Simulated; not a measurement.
ZrS2: GW calculation

The run: GW calculation of ZrS2 (P-3m1, 3 atoms in the cell). Method and program: DFT, HSE06, plane waves, PAW, no spin polarisation (unnamed code).

The structure derives from a Materials Project entry. Some settings of this run were made unusual or wrong on purpose. The geometry comes from this level: r2scan-rvv10.

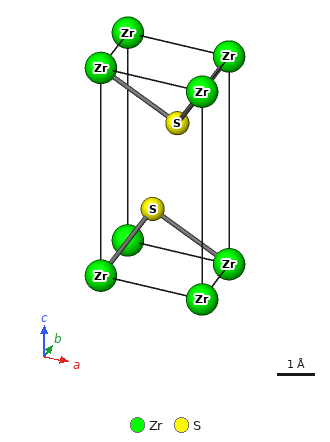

Fig. 1: The input geometry (ball-and-stick view of the cell of the calculation, seen slightly off an axis). Near neighbours in the crystal (not all of them lie inside the picture): Zr has 6 S at 2.57 Å; S has 3 Zr at 2.57 Å.

### Input file
```yaml
crystal:
  lattice:
    - [3.6743619272, 0.0, 0.0]
    - [-1.8371809636, 3.1820907716, 0.0]
    - [0.0, 0.0, 5.8571358081]
  atoms:
    - { symbol: Zr, position: [0.0, 0.0, 0.0] }
    - { symbol: S, position: [0.6666666667, 0.3333333333, 0.7537648223] }
    - { symbol: S, position: [0.3333333333, 0.6666666667, 0.2462351777] }
kpoints:
  mp_grid: { grid: [6, 6, 2] }
hamiltonian:
  xc: hse06
scf:
  occupations: { method: fixed }
gw:
  n_empty_bands: 30
  ecut_chi: 10
  qp_bands: [v1, c1]
  qp_kpoints: band_edges
  screening: { model: contour_deformation }
```

Machine: 4 threads of Arm Neoverse V1, 24 GiB of memory available, shared host.

Command:
```bash
dft run input.yaml --threads 4 --pin off --max-ram 5529MiB --backend cpu --events-out ev --progress --plain --runs-dir out
```

### Output
```
Engine: dft, aarch64-unknown-linux-gnu
Pseudopotentials: kind: paw
Pseudopotential: Zr, paw, valence charge 12, recommended cutoff 420 eV (normal), Zr.paw
Pseudopotential: S, paw, valence charge 6, recommended cutoff 420 eV (normal), S.paw
Functional definition: HSE06
  parameter a = 0.25
  parameter omega = 0.11/bohr
  exchange = pbe_x - a*pbe_x_sr(omega) + a*exact_x_sr(omega)
  correlation = pbe_c
davidson cushion auto → on  (no smearing: the cushion is to keep the highest requested band from converging to the state above it; pin scf.eigensolver.cushion to override)
Crystal: 3 atoms, lattice volume = 68.483 Å³
Basis set: ecut = 420 eV, 1339 PW (Γ)
Bands: 16, of which v1, the nominal top of the filled ones, is band 12 counted from 1 (11 counted from 0)
Symmetry: 12 space group operations
Space group: P-3m1 (ITA 164), of the structure as read, at distance tolerance 4.1e-5 Å
k-points: 14 of 72
Non-local potential: Zr, projectors of the file, l = 0: 3, l = 1: 2, l = 2: 2, l = 3: 2
Non-local potential: S, projectors of the file, l = 0: 2, l = 1: 2, l = 2: 2
PAW form: soft (Blöchl's): semilocal exchange-correlation on the pseudo side does not see the compensation charge
PAW frozen core: Zr, regenerated for the run's functional, and the local potential with it (the file was generated under x = pbe(κ = 0.804, μ = 0.2195149727645171), c = pbe(β = 0.06672455060314922))
PAW frozen core: S, regenerated for the run's functional, and the local potential with it (the file was generated under x = pbe(κ = 0.804, μ = 0.2195149727645171), c = pbe(β = 0.06672455060314922))
PAW one-centre angular grid: Zr, 590 points (default); XC on 64 Gauss nodes
PAW one-centre angular grid: S, 110 points (default); XC on 64 Gauss nodes
Initial density: superposition of atomic densities (neutral atoms: chi_scale 0, normalization atom), corrected by the library's trained network
Initial wavefunctions: pseudopotential atomic-orbital guess
Functional: x = pbe(κ = 0.804, μ = 0.2195149727645171), c = pbe(β = 0.06672455060314922), warm-up for x = pbe(κ = 0.804, μ = 0.2195149727645171) + 0.25 (exact − pbe) at short range (hse, ω = 0.20786987370883472 Å⁻¹), c = pbe(β = 0.06672455060314922); HSE06 as pw.x's `hse` composes it (authors' and Libxc's form: `xc: wpbeh`)
SCF iter   1: F=—  HF=-5992.599229 eV  |F-HF|=—  |Δ(HF+E_count)|=         —  Δρ=1.51e-3  dr2=1.69e-3  ethr=1.77e-3  ⟨swp⟩=5.8  Hψ=980  notcnv=0
preconditioner: auto → none  [insulator: Δε(μ)=0.882 eV  Ē_g=7.785 eV  n_scr=22 (ndim 8)  ℏωp=17.9 eV  f_vac=0.015]
SCF iter   2: F=—  HF=-5992.599960 eV  |F-HF|=—  |Δ(HF+E_count)|=   7.31e-4  Δρ=6.97e-4  dr2=5.50e-4  ethr=7.02e-6  ⟨swp⟩=5.0  Hψ=855  notcnv=0  defer=5
SCF iter   3: F=—  HF=-5992.600032 eV  |F-HF|=—  |Δ(HF+E_count)|=   7.19e-5  Δρ=5.14e-4  dr2=2.97e-4  ethr=2.29e-6  ⟨swp⟩=4.0  Hψ=626  notcnv=0
iter 4 solved again at ethr=9.22e-8 eV; its pass at ethr=1.24e-6 eV (dr2=2.21e-5 eV) is discarded
SCF iter   4: F=-5992.600090 eV  HF=-5992.600058 eV  |F-HF|=3.25e-5  |Δ(HF+E_count)|=   2.55e-5  Δρ=2.20e-4  dr2=2.05e-5  ethr=9.22e-8  ⟨swp⟩=2.9  Hψ=1063  notcnv=0
SCF 1 stopped early in 4 iterations: F = -5992.600090 eV  dr2 = 2.05e-5
  greatest PAW one-centre occupation: 0.995 electrons in one spin orbital (limit 2), on the Zr atom at site 0 (counted from 0), in its partial waves of l = 0
Initial density: handed on by an earlier stage of this run
Initial wavefunctions: those handed on with the density
Functional: x = pbe(κ = 0.804, μ = 0.2195149727645171) + 0.25 (exact − pbe) at short range (hse, ω = 0.20786987370883472 Å⁻¹), c = pbe(β = 0.06672455060314922); HSE06 as pw.x's `hse` composes it (authors' and Libxc's form: `xc: wpbeh`)
Exchange kernel: α = 0.2500, screened, ω = 0.2079 Å⁻¹, Wigner–Seitz truncation, v(0) = 1019.8889 eV·Å³, q-mesh 6×6×2, nearest image of the exchange supercell L = 11.71 Å, pair-density grid 15×15×25, without the augmentation charges, whose exchange is taken in its separable form by FFT convolution over the k-point mesh (sized by the pseudopotential files, 24×24×40 at the most), smooth part of the exact exchange by density-matrix convolution
Frozen-core exchange: fock
SCF iter   1: F=—  HF=-5996.302827 eV  |F-HF|=—  |Δ(HF+E_count)|=         —  Δρ=8.68e-3  dr2=1.47e-1  ethr=8.55e-7  ⟨swp⟩=7.4  Hψ=1281  notcnv=0
preconditioner: auto → none  [insulator: Δε(μ)=1.865 eV  Ē_g=9.474 eV  n_scr=22 (ndim 8)  ℏωp=17.9 eV  f_vac=0.016]
SCF iter   2: F=—  HF=-5996.285338 eV  |F-HF|=—  |Δ(HF+E_count)|=   1.75e-2  Δρ=6.50e-3  dr2=1.03e-1  ethr=8.55e-7  ⟨swp⟩=6.9  Hψ=1191  notcnv=0
SCF iter   3: F=—  HF=-5996.264078 eV  |F-HF|=—  |Δ(HF+E_count)|=   2.13e-2  Δρ=1.77e-3  dr2=3.37e-3  ethr=8.55e-7  ⟨swp⟩=5.9  Hψ=1058  notcnv=0  defer=1
SCF iter   4: F=—  HF=-5996.274394 eV  |F-HF|=—  |Δ(HF+E_count)|=   1.03e-2  Δρ=1.26e-3  dr2=1.46e-3  ethr=8.55e-7  ⟨swp⟩=4.0  Hψ=876  notcnv=0
SCF iter   5: F=—  HF=-5996.273984 eV  |F-HF|=—  |Δ(HF+E_count)|=   4.10e-4  Δρ=3.38e-4  dr2=5.69e-5  ethr=8.55e-7  ⟨swp⟩=4.0  Hψ=764  notcnv=0
SCF iter   6: F=—  HF=-5996.274166 eV  |F-HF|=—  |Δ(HF+E_count)|=   1.83e-4  Δρ=1.42e-4  dr2=1.33e-5  ethr=1.52e-7  ⟨swp⟩=3.6  Hψ=700  notcnv=0
SCF iter   7: F=-5996.274162 eV  HF=-5996.274162 eV  |F-HF|=5.55e-8  |Δ(HF+E_count)|=   3.87e-6  Δρ=1.10e-5  dr2=1.00e-6  ethr=5.15e-8  ⟨swp⟩=3.0  Hψ=590  notcnv=0
SCF 2 stopped early in 7 iterations: F = -5996.274162 eV  dr2 = 1.00e-6
  greatest PAW one-centre occupation: 0.993 electrons in one spin orbital (limit 2), on the Zr atom at site 0 (counted from 0), in its partial waves of l = 0
hybrid outer 1: dexx = +1.261e-2 eV, tail = 1.01e-5 eV
Exchange kernel: α = 0.2500, screened, ω = 0.2079 Å⁻¹, Wigner–Seitz truncation, v(0) = 1019.8889 eV·Å³, q-mesh 6×6×2, nearest image of the exchange supercell L = 11.71 Å, pair-density grid 15×15×25, without the augmentation charges, whose exchange is taken in its separable form by FFT convolution over the k-point mesh (sized by the pseudopotential files, 24×24×40 at the most), smooth part of the exact exchange by density-matrix convolution
Frozen-core exchange: fock
SCF iter   1: F=—  HF=-5996.274072 eV  |F-HF|=—  |Δ(HF+E_count)|=         —  Δρ=3.27e-5  dr2=5.48e-7  ethr=2.09e-7  ⟨swp⟩=3.1  Hψ=573  notcnv=0
preconditioner: auto → none  [insulator: Δε(μ)=1.680 eV  Ē_g=9.272 eV  n_scr=22 (ndim 8)  ℏωp=17.9 eV  f_vac=0.016]
SCF iter   2: F=-5996.274072 eV  HF=-5996.274072 eV  |F-HF|=1.98e-8  |Δ(HF+E_count)|=   1.00e-7  Δρ=1.31e-5  dr2=7.20e-8  ethr=1.93e-9  ⟨swp⟩=4.0  Hψ=733  notcnv=0
SCF 3 converged in 2 iterations: F = -5996.274072 eV  dr2 = 7.20e-8
```

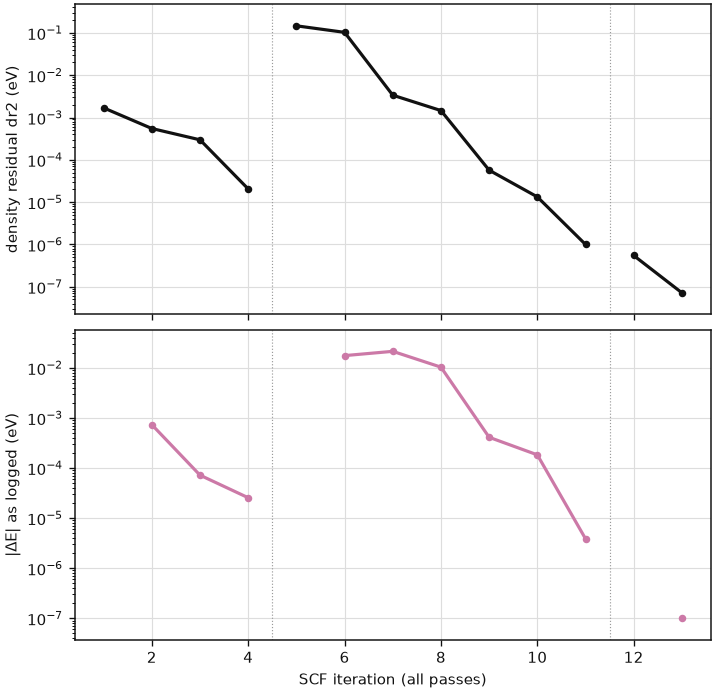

Fig. 2: Convergence of the self-consistent field: density residual dr2 and size of the energy change against the SCF iteration. The run starts with a semilocal functional; after that each stretch between dotted lines is one SCF of the hybrid functional between two exact rebuilds of the exchange operator by the outer loop. Early passes are stopped at a loose threshold. The passes take 4, 7 and 2 iterations.

```
hybrid outer 2: dexx = +2.039e-7 eV, tail = 1.54e-7 eV, Δε = 6.41e-4 eV (about 8.00e-5 eV left of the loop's levels)
NSCF: frozen V_eff on 14 k-points
Exchange-term sweep: 0 of 14 (spin, k) points
Exchange-term sweep: 1 of 14 (spin, k) points
Exchange-term sweep: 2 of 14 (spin, k) points
Exchange-term sweep: 3 of 14 (spin, k) points
Exchange-term sweep: 4 of 14 (spin, k) points
Exchange-term sweep: 5 of 14 (spin, k) points
Exchange-term sweep: 6 of 14 (spin, k) points
Exchange-term sweep: 7 of 14 (spin, k) points
Exchange-term sweep: 8 of 14 (spin, k) points
Exchange-term sweep: 9 of 14 (spin, k) points
Exchange-term sweep: 10 of 14 (spin, k) points
Exchange-term sweep: 11 of 14 (spin, k) points
Exchange-term sweep: 12 of 14 (spin, k) points
Exchange-term sweep: 13 of 14 (spin, k) points
Exchange-term sweep: 14 of 14 (spin, k) points
G₀W₀ screening: q 1/14
G₀W₀ screening: q 2/14 (q-point 11)
G₀W₀ screening: q 3/14 (q-point 12)
G₀W₀ screening: q 4/14 (q-point 3)
G₀W₀ screening: q 5/14 (q-point 4)
G₀W₀ screening: q 6/14 (q-point 5)
G₀W₀ screening: q 7/14 (q-point 6)
G₀W₀ screening: q 8/14 (q-point 9)
G₀W₀ screening: q 9/14 (q-point 10)
G₀W₀ screening: q 10/14 (q-point 7)
G₀W₀ screening: q 11/14 (q-point 8)
G₀W₀ screening: q 12/14 (q-point 13)
G₀W₀ screening: q 13/14 (q-point 14)
G₀W₀ screening: q 14/14 (q-point 2)
G₀W₀ self-energy: k 1/9
G₀W₀ self-energy: k 2/9
G₀W₀ self-energy: k 3/9
G₀W₀ self-energy: k 4/9
G₀W₀ self-energy: k 5/9
G₀W₀ self-energy: k 6/9
G₀W₀ self-energy: k 7/9
G₀W₀ self-energy: k 8/9
G₀W₀ self-energy: k 9/9
hybrid SCF converged: 2 outer / 9 inner (+4 warm-up), last move |dexx| = 2.04e-7 eV, tail = 1.54e-7 eV
Stability not checked: this state was not tested for a lower state beside it, because the functional holds exact exchange (a hybrid, or Hartree-Fock), whose exchange loop this test does not read (fock_operator; see scf.lower_state_search)
Free energy (F): -5996.274072 eV
Frozen-core exchange: fock
Harris-Foulkes:  -5996.274072 eV  (|F-HF|=1.98e-8)
Internal energy: -5996.274072 eV  (E = F + TS)
E sigma→0 (E₀):  -5996.274072 eV
Fermi energy:    6.557157 eV
--- Per-component energies (eV) ---
  E_band       = -205.918901
  E_kinetic    = 545.355688
  E_local      = -1293.214488  (includes V_loc(G=0)·N_el)
  E_nonlocal   = 132.921160
  E_hartree    = 449.981819
  E_xc         = -286.498343
  E_vxc        = -293.501210  (∫ρ·V_xc dr)
  E_exx        = -54.104635  (= α·E_x^exact, valence–valence)
  E_paw        = -4173.008286  (= ΣΔE_a)
  E_vpaw       = -89.230247  (= ΣTr[D̂ρ^β])
  E_aug_tail   = 0.000026  (compensation charges beyond the density's cutoff)
  E_ewald      = -1317.126217
  E_core_change = -0.580796  (= ΣΔE_core)
  E_smearing   = -0.000000  (= −TS)
  E_closure    = -0.000000  (closes the sum)
  Σ components = -5996.274072   (vs F -5996.274072, Δ=0.00e0)
--- Band table (eV; the first three rows and the last of 14) ---
  k-point 0: bands = ["-45.9165", "-22.5934", "-22.4137", "-22.4137", "-7.5837", "-5.9012", "1.6077", "3.3515", "3.3515", "6.3700", "6.3700", "6.5572", "8.9385", "8.9385"]
  k-point 1: bands = ["-45.9164", "-22.5934", "-22.4136", "-22.4136", "-7.2889", "-6.3494", "2.8703", "3.3983", "3.3983", "4.5744", "6.2150", "6.2150", "8.8972", "8.8972"]
  k-point 2: bands = ["-45.9111", "-22.5769", "-22.4925", "-22.4307", "-7.2768", "-5.9838", "2.0233", "3.1277", "3.5198", "4.8258", "5.7490", "6.4528", "8.9562", "9.6931"]
  k-point 13: bands = ["-45.8921", "-22.6255", "-22.6255", "-22.5186", "-6.1302", "-6.1302", "2.5883", "2.5883", "3.0718", "4.2303", "4.5181", "4.5181", "9.7726", "10.3881"]
  guard bands above this table: 2 of the run's 16 bands. The solve was not asked for them (output.publish_guard_bands: true or output.eigenvalues: true publishes all)
--- G₀W₀: contour deformation, 6 samples at zero and on the imaginary axis and 1 off it, 72 q-points, 30 empty bands' worth ---
  eigenvalues of the whole cell's RPA ε∞ on this k-mesh (on a slab, of 1 + 4πα/V) = 4.8672, 8.9386, 8.9386; static W/v taken at q = 0 is 0.150563
  gw.qp_kpoints: band_edges: 9 of 14 stored k-points solved, in 1 pass; an edge of the gap read off the rows below is read off those points alone
    valence top: of the k-points left out ik 8 came nearest to being solved in a further pass, in band 12 (counted from 1, as in the quasiparticle table): it holds the edge there only if its correction is more favourable than any solved in that band by at least 0.638 eV; those differ by 0.083 eV
    conduction bottom: of the k-points left out ik 11 came nearest to being solved in a further pass, in band 13 (counted from 1, as in the quasiparticle table): it holds the edge there only if its correction is more favourable than any solved in that band by at least 0.782 eV; those differ by 0.266 eV
    ik  band        ε_KS         Σx   Σc(E_QP)       V_xc       Z   E_QP_lin       E_QP  E_QP is
     0    12      6.5572   -18.0185     2.3995   -16.1368  0.8160     7.0717     7.0750  root
     0    13      8.9385   -10.0280    -3.6853   -15.0309  0.8094    10.2882    10.2561  root
     1    12      6.2150   -18.1419     2.3273   -16.3015  0.8196     6.6993     6.7020  root
     1    13      8.8972    -9.9422    -3.6789   -14.9251  0.8098    10.2323    10.2012  root
     2    12      6.4528   -18.1176     2.4163   -16.2064  0.8154     6.9548     6.9579  root
     2    13      8.9562    -9.9104    -3.5623   -14.6656  0.8101    10.1748    10.1491  root
     3    12      5.6719   -17.7569     2.3199   -15.9562  0.8134     6.1879     6.1912  root
     3    13      8.8915    -9.7888    -3.5585   -14.5331  0.8109    10.1022    10.0772  root
     4    12      5.4027   -17.6380     2.5764   -15.5115  0.8028     5.8494     5.8526  root
     4    13      8.5843    -9.7333    -3.3710   -14.1856  0.8129     9.6843     9.6655  root
     5    12      5.5820   -17.9484     2.6278   -15.7631  0.8064     6.0217     6.0245  root
     5    13      8.4741    -9.4354    -3.4223   -13.9389  0.8135     9.5739     9.5553  root
     6    12      5.0657   -18.1297     2.7114   -15.8580  0.8061     5.5025     5.5054  root
     6    13      8.4007    -9.8088    -3.2606   -14.1212  0.8143     9.4694     9.4525  root
     7    12      5.6350   -18.1572     2.6355   -15.9927  0.8080     6.1029     6.1060  root
     7    13      8.2371    -9.4075    -3.3586   -13.8337  0.8144     9.3220     9.3047  root
     9    12      5.6912   -17.9916     2.6199   -15.8074  0.8080     6.1244     6.1270  root
     9    13      9.4995    -9.9619    -3.5588   -14.6186  0.8068    10.6209    10.5974  root
```

### Outcome

```csv
quantity,value
outcome,converged
space group (tolerance 0.01 Å),P-3m1 (164)
electrons treated,24
free energy,−5996.2741 eV
Fermi energy,6.557 eV
gap on the k-point mesh,1.68 eV
quasiparticle gap on the mesh,2.23 eV
wall time,22 s (CPU time 70 s)
peak memory,1.2 GiB
```

Some settings of this run were drawn to be unusual or wrong. It converged; results that depend on the unusual settings are not reference values. The GW levels are not extrapolated in basis or mesh.
